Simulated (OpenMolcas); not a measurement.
Multiconfigurational calculation for Cr²⁺

Cr²⁺, among 4 point charges of −1 e at 1.75 Å, square (D4h), whose field is part of the energies. Computed at this level: state-averaged SS-CASPT2, IPEA shift 0.25, imaginary shift 0.1 hartree, closed shells 3s 3p correlated, active space 4 electrons in the shell 3d, basis ANO-RCC-VDZP, DKH2 scalar Hamiltonian, spin-orbit coupling by RASSI with atomic mean-field integrals (OpenMolcas).

### Results in brief

| quantity | value |
| --- | --- |
| outcome | converged |
| energy of the lowest spin-free term | −1051.65729 hartree |
| energy of the lowest spin-orbit level | −1051.65739 hartree |
| CASPT2 correlation energy | −0.3091 hartree |
| largest spread among components of a term | 0.0 cm⁻¹ |
| lowest reference weight | 0.908 |
| hardware | 1 thread of Arm Neoverse N1, 24 GiB of memory available, shared host |
| wall time | 12 s |

### Remarks

Limits: point charges lack covalency, field too small at true ligand charges; small active space favours high spin, ground spin may be wrong.

### The input
```
&GATEWAY
Coord
1

Cr 0.0 0.0 0.0
Basis=ANO-RCC-VDZP
Group=XYZ
NoMove
AngMom=0.0 0.0 0.0
AMFI
XField
2 Angstrom 0
1.750000 0.000000 0.000000 -1.000000
0.000000 1.750000 0.000000 -1.000000
&SEWARD
&RASSCF
FileOrb=start.orb
Symmetry=1
Spin=5
nActEl=4 0 0
Inactive=3 6
Ras2=5 0
CIRoot=5 5 1
SDav=5
CIMx=300
Iter=120 100
PrWF=0.3
OrbListing=Nothing
MaxOrb=0
>>> COPY $Project.JobIph JOB001
&RASSCF
FileOrb=start.orb
Symmetry=1
Spin=3
nActEl=4 0 0
Inactive=3 6
Ras2=5 0
CIRoot=45 45 1
SDav=45
CIMx=300
Iter=120 100
PrWF=0.3
OrbListing=Nothing
MaxOrb=0
>>> COPY $Project.JobIph JOB002
&RASSCF
FileOrb=start.orb
Symmetry=1
Spin=1
nActEl=4 0 0
Inactive=3 6
Ras2=5 0
CIRoot=50 50 1
SDav=50
CIMx=300
Iter=120 100
PrWF=0.3
OrbListing=Nothing
MaxOrb=0
>>> COPY $Project.JobIph JOB003
&RASSI
NrOfJobIphs=3 5 45 50
1 2 3 4 5
1 2 3 4 5 6 7 8 9 10 11 12 13 14 15 16 17 18 19 20 21 22 23 24 25 26 27
28 29 30 31 32 33 34 35 36 37 38 39 40 41 42 43 44 45
1 2 3 4 5 6 7 8 9 10 11 12 13 14 15 16 17 18 19 20 21 22 23 24 25 26 27
28 29 30 31 32 33 34 35 36 37 38 39 40 41 42 43 44 45 46 47 48 49 50
IphNames
JOB001
JOB002
JOB003
EJob
SpinOrbit
DIPRint=1.0
SOCoupling=1000.0
Subsets=2
Property=9
'ANGMOM' 1 'ANGMOM' 2 'ANGMOM' 3 'MLTPL  1' 1 'MLTPL  1' 2 'MLTPL  1' 3
'AMFI' 1 'AMFI' 2 'AMFI' 3
SOProperty=3
'ANGMOM' 1 'ANGMOM' 2 'ANGMOM' 3
>>> COPY JOB001 $Project.JobIph
&CASPT2
Multistate=5 1 2 3 4 5
NoMult
Frozen=2 3
IPEA=0.25
Imaginary=0.1
MaxIter=60
WThr=0.0 0.3 0.05
PrWF=0.5
NoMix
>>> COPY JOB002 $Project.JobIph
&CASPT2
Multistate=45 1 2 3 4 5 6 7 8 9 10 11 12 13 14 15 16 17 18 19 20 21 22
23 24 25 26 27 28 29 30 31 32 33 34 35 36 37 38 39 40 41 42 43 44 45
NoMult
Frozen=2 3
IPEA=0.25
Imaginary=0.1
MaxIter=60
WThr=0.0 0.3 0.05
PrWF=0.5
NoMix
>>> COPY JOB003 $Project.JobIph
&CASPT2
Multistate=50 1 2 3 4 5 6 7 8 9 10 11 12 13 14 15 16 17 18 19 20 21 22
23 24 25 26 27 28 29 30 31 32 33 34 35 36 37 38 39 40 41 42 43 44 45 46
47 48 49 50
NoMult
Frozen=2 3
IPEA=0.25
Imaginary=0.1
MaxIter=60
WThr=0.0 0.3 0.05
PrWF=0.5
NoMix
```

The file start.orb holds starting orbitals from an earlier step. A driver script formed the levels outside the program, from RASSI's spin-orbit matrix and the CASPT2 energies (for multi-state variants, the effective Hamiltonian), averaged over the components of each term or state. The log and the time are those of the CASPT2 step.

Run as:
```bash
OMP_NUM_THREADS=1 MOLCAS_MEM=1689 MOLCAS_PROJECT=a pymolcas a.inp > a.log  # once for each step of the input, in one work folder
```

### Log (extracts)
```
--- CASPT2 ---
Orbital specifications:
      -----------------------

      Symmetry species                           1   2
                                                ag  au
      Frozen orbitals                            2   3
      Inactive orbitals                          1   3
      Active orbitals                            5   0
      Secondary orbitals                         7  13
      Deleted orbitals                           0   0
      Number of basis functions                 15  19
Type of calculation                        SS-CASPT2
      Fock operator                              state-specific
      IPEA shift                                 0.25
      Real shift                                 0.00
      Imaginary shift                            0.10
      The input orbitals will be transformed to quasi-canonical
Reference energy:       -1051.3481738057
      E2 (Non-variational):      -0.3089244892
      Shift correction:          -0.0001894007
      E2 (Variational):          -0.3091138898
      Total energy:           -1051.6572876955
      Residual norm:              0.0000000808
      Reference weight:           0.94234
      Contributions to the CASPT2 correlation energy
      Active & Virtual Only:         -0.0481656520
      One Inactive Excited:          -0.1430912571
      Two Inactive Excited:          -0.1176675800
Reference energy:       -1051.3233771487
      E2 (Non-variational):      -0.3045319464
      Shift correction:          -0.0001551028
      E2 (Variational):          -0.3046870492
      Total energy:           -1051.6280641979
      Residual norm:              0.0000001478
      Reference weight:           0.94500
      Contributions to the CASPT2 correlation energy
      Active & Virtual Only:         -0.0452719371
      One Inactive Excited:          -0.1423393585
      Two Inactive Excited:          -0.1169206508
::    CASPT2 Root  1     Total energy:  -1051.65728770
::    CASPT2 Root  2     Total energy:  -1051.62806420
::    CASPT2 Root  3     Total energy:  -1051.59030320
::    CASPT2 Root  4     Total energy:  -1051.59030320
::    CASPT2 Root  5     Total energy:  -1051.57004717
--- CASPT2 ---
Orbital specifications:
      -----------------------

      Symmetry species                           1   2
                                                ag  au
      Frozen orbitals                            2   3
      Inactive orbitals                          1   3
      Active orbitals                            5   0
      Secondary orbitals                         7  13
      Deleted orbitals                           0   0
      Number of basis functions                 15  19
Type of calculation                        SS-CASPT2
      Fock operator                              state-specific
      IPEA shift                                 0.25
      Real shift                                 0.00
      Imaginary shift                            0.10
      The input orbitals will be transformed to quasi-canonical
Reference energy:       -1051.2563493405
      E2 (Non-variational):      -0.3201639846
      Shift correction:          -0.0002078755
      E2 (Variational):          -0.3203718601
      Total energy:           -1051.5767212006
      Residual norm:              0.0000007373
      Reference weight:           0.93759
      Contributions to the CASPT2 correlation energy
      Active & Virtual Only:         -0.0545437729
      One Inactive Excited:          -0.1497810976
      Two Inactive Excited:          -0.1158391141
Reference energy:       -1051.2561270333
      E2 (Non-variational):      -0.3257816298
      Shift correction:          -0.0004053113
      E2 (Variational):          -0.3261869411
      Total energy:           -1051.5823139744
      Residual norm:              0.0000005179
      Reference weight:           0.93036
      Contributions to the CASPT2 correlation energy
      Active & Virtual Only:         -0.0595115919
      One Inactive Excited:          -0.1489421910
      Two Inactive Excited:          -0.1173278469
::    CASPT2 Root  1     Total energy:  -1051.57672120
::    CASPT2 Root  2     Total energy:  -1051.58231397
::    CASPT2 Root  3     Total energy:  -1051.58231392
::    CASPT2 Root  4     Total energy:  -1051.57447394
::    CASPT2 Root  5     Total energy:  -1051.56471475
::    CASPT2 Root  6     Total energy:  -1051.56516439
::    CASPT2 Root  7     Total energy:  -1051.56516441
::    CASPT2 Root  8     Total energy:  -1051.56849704
::    CASPT2 Root  9     Total energy:  -1051.55607936
::    CASPT2 Root 10     Total energy:  -1051.54745327
::    CASPT2 Root 11     Total energy:  -1051.55571216
::    CASPT2 Root 12     Total energy:  -1051.55571211
::    CASPT2 Root 13     Total energy:  -1051.54455366
::    CASPT2 Root 14     Total energy:  -1051.54455369
::    CASPT2 Root 15     Total energy:  -1051.54398356
::    CASPT2 Root 16     Total energy:  -1051.54418226
::    CASPT2 Root 17     Total energy:  -1051.52911927
::    CASPT2 Root 18     Total energy:  -1051.52911927
::    CASPT2 Root 19     Total energy:  -1051.53218158
::    CASPT2 Root 20     Total energy:  -1051.52561344
::    CASPT2 Root 21     Total energy:  -1051.51398578
::    CASPT2 Root 22     Total energy:  -1051.51398580
::    CASPT2 Root 23     Total energy:  -1051.51363105
::    CASPT2 Root 24     Total energy:  -1051.51516680
::    CASPT2 Root 25     Total energy:  -1051.50232141
::    CASPT2 Root 26     Total energy:  -1051.50232140
::    CASPT2 Root 27     Total energy:  -1051.50142803
::    CASPT2 Root 28     Total energy:  -1051.48033812
::    CASPT2 Root 29     Total energy:  -1051.48704801
::    CASPT2 Root 30     Total energy:  -1051.48704802
--- CASPT2 ---
Orbital specifications:
      -----------------------

      Symmetry species                           1   2
                                                ag  au
      Frozen orbitals                            2   3
      Inactive orbitals                          1   3
      Active orbitals                            5   0
      Secondary orbitals                         7  13
      Deleted orbitals                           0   0
      Number of basis functions                 15  19
Type of calculation                        SS-CASPT2
      Fock operator                              state-specific
      IPEA shift                                 0.25
      Real shift                                 0.00
      Imaginary shift                            0.10
      The input orbitals will be transformed to quasi-canonical
Reference energy:       -1051.2147896560
      E2 (Non-variational):      -0.3268049792
      Shift correction:          -0.0005929406
      E2 (Variational):          -0.3273979198
      Total energy:           -1051.5421875758
      Residual norm:              0.0000009663
      Reference weight:           0.92770
      Contributions to the CASPT2 correlation energy
      Active & Virtual Only:         -0.0581624152
      One Inactive Excited:          -0.1546903785
      Two Inactive Excited:          -0.1139521856
Reference energy:       -1051.2139426643
      E2 (Non-variational):      -0.3248917678
      Shift correction:          -0.0004138978
      E2 (Variational):          -0.3253056655
      Total energy:           -1051.5392483299
      Residual norm:              0.0000002614
      Reference weight:           0.93147
      Contributions to the CASPT2 correlation energy
      Active & Virtual Only:         -0.0564051243
      One Inactive Excited:          -0.1549423758
      Two Inactive Excited:          -0.1135442676
::    CASPT2 Root  1     Total energy:  -1051.54218758
::    CASPT2 Root  2     Total energy:  -1051.53924833
::    CASPT2 Root  3     Total energy:  -1051.53924833
::    CASPT2 Root  4     Total energy:  -1051.53797708
::    CASPT2 Root  5     Total energy:  -1051.52882467
::    CASPT2 Root  6     Total energy:  -1051.53169425
::    CASPT2 Root  7     Total energy:  -1051.52371372
::    CASPT2 Root  8     Total energy:  -1051.52869789
::    CASPT2 Root  9     Total energy:  -1051.52869788
::    CASPT2 Root 10     Total energy:  -1051.52824160
::    CASPT2 Root 11     Total energy:  -1051.51329337
::    CASPT2 Root 12     Total energy:  -1051.51329337
::    CASPT2 Root 13     Total energy:  -1051.51598146
::    CASPT2 Root 14     Total energy:  -1051.52442695
::    CASPT2 Root 15     Total energy:  -1051.50699147
::    CASPT2 Root 16     Total energy:  -1051.50293175
::    CASPT2 Root 17     Total energy:  -1051.50293176
::    CASPT2 Root 18     Total energy:  -1051.48480573
::    CASPT2 Root 19     Total energy:  -1051.48553626
::    CASPT2 Root 20     Total energy:  -1051.48553626
::    CASPT2 Root 21     Total energy:  -1051.48556762
::    CASPT2 Root 22     Total energy:  -1051.46505942
::    CASPT2 Root 23     Total energy:  -1051.46937501
::    CASPT2 Root 24     Total energy:  -1051.47286255
::    CASPT2 Root 25     Total energy:  -1051.46089855
::    CASPT2 Root 26     Total energy:  -1051.45655642
::    CASPT2 Root 27     Total energy:  -1051.45655640
::    CASPT2 Root 28     Total energy:  -1051.44974313
::    CASPT2 Root 29     Total energy:  -1051.45133186
::    CASPT2 Root 30     Total energy:  -1051.45133187
```

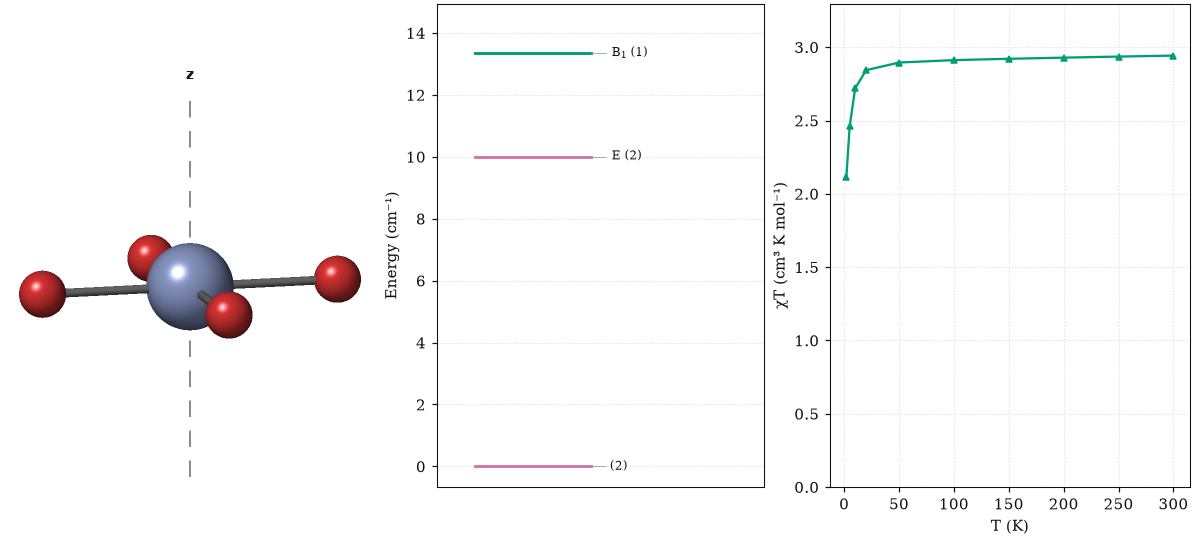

Cr²⁺ (3d⁴) among 4 point charges of −1 e at 1.75 Å, arranged as: square (D4h), with its levels and susceptibility. Labels give the representation in O, Td, D4 or D3 as the site allows (double group for half-integer spin) where it could be assigned and, in brackets, the degeneracy; spin-free states, where drawn, share the zero of the spin-orbit levels. Powder susceptibility by Van Vleck's formula. The ground level is doubly degenerate, 100 % from states of spin multiplicity 5. Its principal g values are 0.00, 0.00 and 7.67, easy-axis. The next level lies at 10 cm⁻¹ (E). χT is 2.11 cm³ K mol⁻¹ at 2 K and 2.94 at 300 K, an effective moment of 4.85 μB.
